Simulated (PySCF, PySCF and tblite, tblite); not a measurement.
# C₅H₈: conformers and averaged spectra, part 2 of 2

PySCF and tblite. Atoms count from 0. The steps go on from the part before.

## Step 5: Couplings, conformer 1: B3LYP/pcSseg-1+pcJ-1

What the job is given:

```
{"job": {"xc": "B3LYP", "basis": {"default": "pcSseg-1", "H": "pcJ-1"}, "nuclei": ["H", "F", "P", "Si", "B"], "kind": "j"}, "charge": 0, "multiplicity": 1}
C      2.485064    -0.148248    -0.588729
C      1.351061    -0.529807    -0.578688
C     -0.031601    -0.962752    -0.569167
C     -0.987472     0.206315    -0.303613
C     -0.800382     0.782454     1.094015
H      3.482906     0.174775    -0.598762
H     -0.158557    -1.726183     0.204418
H     -0.262216    -1.416184    -1.538013
H     -2.015384    -0.145105    -0.421868
H     -0.810775     0.987494    -1.046336
H     -1.463124     1.630791     1.249101
H      0.226532     1.115073     1.229016
H     -1.020440     0.031862     1.850898
```

The program printed:

```text
coarse grid: 10392 points
cycle   1  E = -195.1770524249  dE =  4.035e-01  |g| = 4.607e-01  |ddm| = 3.106e+00
cycle   2  E = -195.1702261966  dE =  6.826e-03  |g| = 4.893e-01  |ddm| = 8.844e-01
cycle   3  E = -195.2340652072  dE = -6.384e-02  |g| = 4.421e-02  |ddm| = 4.633e-01
cycle   4  E = -195.2344283258  dE = -3.631e-04  |g| = 1.972e-02  |ddm| = 5.224e-02
cycle   5  E = -195.2344996131  dE = -7.129e-05  |g| = 1.052e-02  |ddm| = 2.047e-02
cycle   6  E = -195.2345246691  dE = -2.506e-05  |g| = 3.671e-03  |ddm| = 8.681e-03
cycle   7  E = -195.2345279844  dE = -3.315e-06  |g| = 3.082e-04  |ddm| = 2.936e-03
final grid: 99016 points
cycle   8  E = -195.2775697422  dE = -3.660e-05  |g| = 5.777e-03  |ddm| = 3.166e-02
cycle   9  E = -195.2775648083  dE =  4.934e-06  |g| = 7.231e-03  |ddm| = 1.038e-02
cycle  10  E = -195.2775777072  dE = -1.290e-05  |g| = 1.623e-03  |ddm| = 6.236e-03
cycle  11  E = -195.2775783379  dE = -6.307e-07  |g| = 3.098e-04  |ddm| = 1.197e-03
cycle  12  E = -195.2775783594  dE = -2.146e-08  |g| = 9.731e-05  |ddm| = 2.853e-04
cycle  13  E = -195.2775783618  dE = -2.380e-09  |g| = 1.683e-05  |ddm| = 9.338e-05
cycle  14  E = -195.2775783618  dE = -6.526e-11  |g| = 3.310e-06  |ddm| = 1.782e-05
converged SCF energy = -195.2775783618

Indirect spin-spin couplings (Hz)
  i      j    bonds     total        FC       PSO       DSO        SD
  5 H    6 H    4     -3.901    -3.647     1.358    -1.613         -
  5 H    7 H    4     -4.092    -3.832     1.361    -1.621         -
  5 H    8 H    5     -0.327    -0.091     1.136    -1.372         -
  5 H   10 H    6     -0.190    -0.010     0.717    -0.897         -
  5 H   12 H    6     -0.209    -0.018     0.687    -0.878         -
  6 H    7 H    2    -17.142   -17.079     2.267    -2.329         -
  6 H    8 H    3      3.132     3.224     0.469    -0.561         -
  6 H    9 H    3     14.103    14.493     2.473    -2.863         -
  6 H   10 H    4     -0.373    -0.139     1.353    -1.587         -
  6 H   11 H    4     -0.379    -0.265     0.313    -0.428         -
  7 H    8 H    3      5.035     5.084     0.177    -0.227         -
  7 H    9 H    3      2.768     2.862     0.437    -0.531         -
  7 H   10 H    4      1.670     1.887     1.538    -1.754         -
  7 H   11 H    4     -0.701    -0.431     1.471    -1.741         -
  7 H   12 H    4     -0.478    -0.257     1.298    -1.519         -
  8 H    9 H    2    -13.215   -13.139     2.252    -2.327         -
  8 H   10 H    3      3.194     3.347     0.489    -0.642         -
  8 H   11 H    3     15.292    15.722     2.476    -2.906         -
  8 H   12 H    3      4.543     4.670     0.415    -0.543         -
  9 H   10 H    3      3.907     4.023     0.359    -0.476         -
  9 H   11 H    3      3.819     3.934     0.408    -0.523         -
  9 H   12 H    3     14.733    15.163     2.481    -2.910         -
 10 H   11 H    2    -13.930   -13.780     2.556    -2.706         -
 10 H   12 H    2    -13.722   -13.564     2.595    -2.753         -
 11 H   12 H    2    -13.334   -13.207     2.454    -2.581         -
```

Run time: 11 s. Hardware: 1 thread of Arm Neoverse V2, shared host; peak memory 0.78 GiB.

This run: HOMO -7.43 eV, LUMO 0.83 eV; dipole 0.74 D.

## Step 6: Couplings, conformer 2: B3LYP/pcSseg-1+pcJ-1

What the job is given:

```
{"job": {"xc": "B3LYP", "basis": {"default": "pcSseg-1", "H": "pcJ-1"}, "nuclei": ["H", "F", "P", "Si", "B"], "kind": "j"}, "charge": 0, "multiplicity": 1}
C      2.983762    -0.146668    -0.028470
C      1.823563    -0.406498     0.105541
C      0.413244    -0.694818     0.265250
C     -0.434040     0.580108     0.194601
C     -1.915400     0.267774     0.362999
H      4.003667     0.068345    -0.144738
H      0.259170    -1.186631     1.230738
H      0.102124    -1.387928    -0.522477
H     -0.266810     1.069511    -0.767560
H     -0.110722     1.269824     0.977452
H     -2.255771    -0.407019    -0.420153
H     -2.506505     1.179096     0.309878
H     -2.100670    -0.204610     1.325887
```

The program printed:

```text
coarse grid: 10392 points
cycle   1  E = -195.1779170111  dE =  4.023e-01  |g| = 4.569e-01  |ddm| = 3.186e+00
cycle   2  E = -195.1746576418  dE =  3.259e-03  |g| = 4.722e-01  |ddm| = 8.797e-01
cycle   3  E = -195.2341365166  dE = -5.948e-02  |g| = 4.204e-02  |ddm| = 4.326e-01
cycle   4  E = -195.2344383619  dE = -3.018e-04  |g| = 2.256e-02  |ddm| = 5.089e-02
cycle   5  E = -195.2345419766  dE = -1.036e-04  |g| = 1.010e-02  |ddm| = 2.105e-02
cycle   6  E = -195.2345641948  dE = -2.222e-05  |g| = 3.314e-03  |ddm| = 8.623e-03
cycle   7  E = -195.2345670351  dE = -2.840e-06  |g| = 2.336e-04  |ddm| = 2.438e-03
final grid: 99016 points
cycle   8  E = -195.2779408397  dE = -3.411e-05  |g| = 5.294e-03  |ddm| = 2.391e-02
cycle   9  E = -195.2779381415  dE =  2.698e-06  |g| = 6.180e-03  |ddm| = 8.882e-03
cycle  10  E = -195.2779478710  dE = -9.729e-06  |g| = 8.081e-04  |ddm| = 5.004e-03
cycle  11  E = -195.2779480010  dE = -1.300e-07  |g| = 3.951e-04  |ddm| = 8.070e-04
cycle  12  E = -195.2779480360  dE = -3.500e-08  |g| = 1.195e-04  |ddm| = 3.195e-04
cycle  13  E = -195.2779480396  dE = -3.613e-09  |g| = 1.070e-05  |ddm| = 1.016e-04
cycle  14  E = -195.2779480396  dE = -2.393e-11  |g| = 3.288e-06  |ddm| = 1.047e-05
converged SCF energy = -195.2779480396

Indirect spin-spin couplings (Hz)
  i      j    bonds     total        FC       PSO       DSO        SD
  5 H    6 H    4     -3.945    -3.690     1.351    -1.606         -
  5 H    7 H    4     -3.946    -3.691     1.351    -1.606         -
  5 H   10 H    6     -0.162    -0.011     0.694    -0.844         -
  5 H   11 H    6     -0.157    -0.014     0.674    -0.817         -
  5 H   12 H    6     -0.162    -0.011     0.694    -0.844         -
  6 H    7 H    2    -16.764   -16.724     2.206    -2.246         -
  6 H    8 H    3     13.980    14.375     2.470    -2.865         -
  6 H    9 H    3      4.332     4.406     0.358    -0.432         -
  6 H   10 H    4     -0.372    -0.254     0.455    -0.573         -
  6 H   11 H    4     -0.424    -0.192     1.327    -1.559         -
  7 H    8 H    3      4.329     4.403     0.358    -0.432         -
  7 H    9 H    3     13.974    14.369     2.470    -2.865         -
  7 H   11 H    4     -0.423    -0.191     1.325    -1.558         -
  7 H   12 H    4     -0.372    -0.254     0.458    -0.577         -
  8 H    9 H    2    -13.580   -13.532     2.179    -2.228         -
  8 H   10 H    3      4.130     4.260     0.456    -0.586         -
  8 H   11 H    3      3.612     3.747     0.429    -0.564         -
  8 H   12 H    3     15.195    15.632     2.494    -2.931         -
  9 H   10 H    3     15.188    15.624     2.495    -2.931         -
  9 H   11 H    3      3.584     3.719     0.433    -0.568         -
  9 H   12 H    3      4.154     4.284     0.454    -0.584         -
 10 H   11 H    2    -13.925   -13.759     2.628    -2.794         -
 10 H   12 H    2    -13.017   -12.874     2.568    -2.710         -
 11 H   12 H    2    -13.925   -13.759     2.628    -2.794         -
```

Run time: 10 s. Hardware: 1 thread of Arm Neoverse V2, shared host; peak memory 0.78 GiB.

In short: HOMO -7.41 eV, LUMO 0.92 eV; dipole 0.82 D.

## Step 7: Boltzmann average: properties at PBE0/pcSseg-1 in chloroform

What the job is given:

```
{"job": {"study": "conf", "smiles": "C#CCCC", "search": {"seed": 1068, "n_embed": 60, "ff_keep": 14, "window": 3.0, "nmax": 10, "temps": [150, 200, 250, 298.15, 400], "t_ref": 298.15, "order": 0.002}, "level": {"nmr": {"xc": "PBE0", "basis": "pcSseg-1", "solvent": "chloroform"}, "j": {"xc": "B3LYP", "basis": {"default": "pcSseg-1", "H": "pcJ-1"}, "nuclei": ["H", "F", "P", "Si", "B"]}}, "kind": "conf"}, "charge": 0, "multiplicity": 1}
C      2.485064    -0.148248    -0.588729
C      1.351061    -0.529807    -0.578688
C     -0.031601    -0.962752    -0.569167
C     -0.987472     0.206315    -0.303613
C     -0.800382     0.782454     1.094015
H      3.482906     0.174775    -0.598762
H     -0.158557    -1.726183     0.204418
H     -0.262216    -1.416184    -1.538013
H     -2.015384    -0.145105    -0.421868
H     -0.810775     0.987494    -1.046336
H     -1.463124     1.630791     1.249101
H      0.226532     1.115073     1.229016
H     -1.020440     0.031862     1.850898
```

The program printed:

```text
conformer  sym    E(xTB)   E(DFT)   G(298.15 K)  weight  dipole/D
    1     C1      0.001    0.000    0.000   0.6533    0.995
    2     Cs      0.000    0.003    0.376   0.3467    1.068

mean shielding (ppm) by class
class atoms           150 K      200 K      250 K   298.15 K      400 K
  0 C  0            112.317    112.305    112.297    112.292    112.284
  1 C  1              95.55     95.552     95.553     95.554     95.555
  2 C  2             164.71    164.716    164.719    164.721    164.725
  3 C  3            160.176    160.198    160.212    160.222    160.236
  4 C  4            171.569    171.584    171.594      171.6     171.61
  5 H  5             30.095     30.095     30.095     30.095     30.094
  6 H  6,7           29.356     29.354     29.353     29.353     29.352
  7 H  8,9           30.109      30.11     30.111     30.111     30.112
  8 H  10,11,12      30.585     30.584     30.583     30.582     30.582
```

The search (ETKDG and KDG, MMFF94s, GFN2-xTB) embedded 60 structures, kept 2 distinct ones after the force field and 2 after xTB; 2 were carried on (window 3.0 kcal/mol at the search's own energies). Energies: PBE0/pcSseg-1 in chloroform with D3(BJ).

Conformer by conformer (298 K):

| no. | group | mirror pair | ΔE xTB | ΔE DFT | ΔG | weight (%) | μ (D) | C1–C2–C3–C4 (°) | A, B, C (GHz) |
| --- | --- | --- | --- | --- | --- | --- | --- | --- | --- |
| 1 | C1 | yes | 0.00 | 0.00 | 0.00 | 65.3 | 0.99 | -65 | 10.03, 3.24, 2.70 |
| 2 | Cs | no | 0.00 | 0.00 | 0.38 | 34.7 | 1.07 | 180 | 23.40, 2.27, 2.16 |

Energies in kcal/mol. ΔG holds xTB vibrations and rotation, symmetry numbers and mirror pairs.

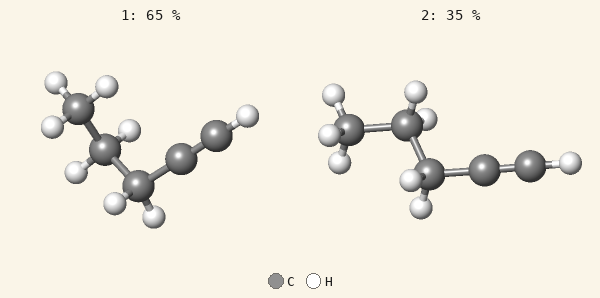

The conformers with their weights.

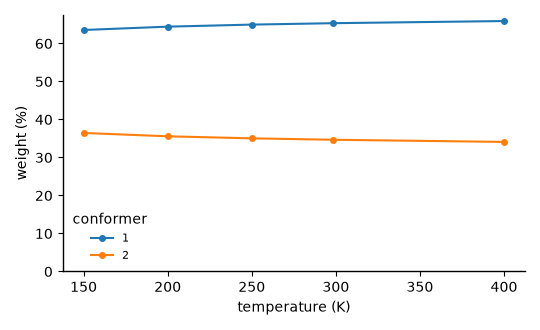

Weights against temperature.

Other ways of weighting, at the same temperature:

| scheme | 1 | 2 | mean μ (D) |
| --- | --- | --- | --- |
| DFT free energy | 65 | 35 | 1.02 |
| DFT energy, symmetry counted | 67 | 33 | 1.02 |
| DFT energy alone | 50 | 50 | 1.03 |
| xTB energy, symmetry counted | 67 | 33 | 1.02 |
| xTB free energy | 65 | 35 | 1.02 |
| lowest conformer only | 100 | 0 | 0.99 |
| equal weights | 50 | 50 | 1.03 |

Shifts against references run at the same level (1H TMS 31.70, 13C TMS 187.6 ppm of shielding), by class of atoms, at 298 K:

| atoms | environment | no. 1 | no. 2 | average | measured |
| --- | --- | --- | --- | --- | --- |
| C1 | alkyne carbon | 92.0 | 92.2 | 92.0 | 84.0 |
| C0 | terminal alkyne carbon | 75.8 | 74.4 | 75.3 | 68.7 |
| C3 | sp3 CH2 | 26.5 | 29.0 | 27.4 | 22.2 |
| C2 | propargylic sp3 CH2 | 22.6 | 23.3 | 22.9 | 20.6 |
| C4 | methyl carbon | 15.4 | 17.2 | 16.0 | 13.4 |
| H6, H7 | hydrogen on a propargylic sp3 CH2 | 2.40 | 2.24 | 2.34 | 2.10 |
| H5 | hydrogen on a terminal alkyne carbon | 1.61 | 1.59 | 1.60 | – |
| H8, H9 | hydrogen on an sp3 CH2 | 1.55 | 1.65 | 1.59 | 1.50 |
| H10, H11, H12 | hydrogen on a methyl carbon | 1.16 | 1.03 | 1.12 | 0.97 |

Measured: solution, not stated per compound (mostly CDCl3 or CCl4); Pretsch, Buehlmann, Badertscher, Structure Determination of Organic Compounds, 4th ed. (2009).

Couplings (Hz, B3LYP/pcSseg-1+pcJ-1; one pair named for each class), from conformers that hold 100 % of the weight:

| pair | bonds | no. 1 | no. 2 | average |
| --- | --- | --- | --- | --- |
| H6–H7 | 2 | -17.1 | -16.8 | -17.0 |
| H10–H11 | 2 | -13.7 | -13.6 | -13.7 |
| H8–H9 | 2 | -13.2 | -13.6 | -13.3 |
| H6–H9 | 3 | 9.6 | 4.3 | 7.8 |
| H8–H10 | 3 | 7.6 | 7.6 | 7.6 |
| H6–H8 | 3 | 3.0 | 14.0 | 6.8 |
| H5–H6 | 4 | -4.0 | -4.0 | -4.0 |

Effective distances for nuclear Overhauser effects, ⟨r⁻⁶⟩^(−1/6) over all pairs of two classes (Å): H6···H8 2.61; H8···H10 2.61; H6···H10 3.05.

## Step 8: Summary of results

What follows sums up all 2 parts.

| quantity | value |
| --- | --- |
| conformers | 2; the first in weight is no. 1 (C1), 65 % at 298 K |
| root-mean-square dipole | 1.02 D |
| averaged 13C shifts (PBE0/pcSseg-1 in chloroform) | 92.0, 75.3, 27.4, 22.9, 16.0 ppm |
| averaged 1H shifts (PBE0/pcSseg-1 in chloroform) | 2.34, 1.60, 1.59, 1.12 ppm |

**Reading.** Conformer 1 leads with 65 % at 298 K, and its share goes from 64 % at 150 K to 66 % at 400 K. Among conformers over 5 %, C3 differs by 2.6 ppm, while the average moves by 0.1 ppm from 150 to 400 K. Against 5 measured 13C shifts the average misses by 4.9 ppm, the leading conformer alone by 4.7 ppm. Against 3 measured 1H shifts the average misses by 0.16 ppm, the leading conformer alone by 0.18 ppm. Vibration is missing from the shifts, so part of that gap is not the functional's. Among vicinal couplings, H6–H8 differs most between the conformers listed (3.0 for no. 1, 14.0 for no. 2; average 6.8 Hz).
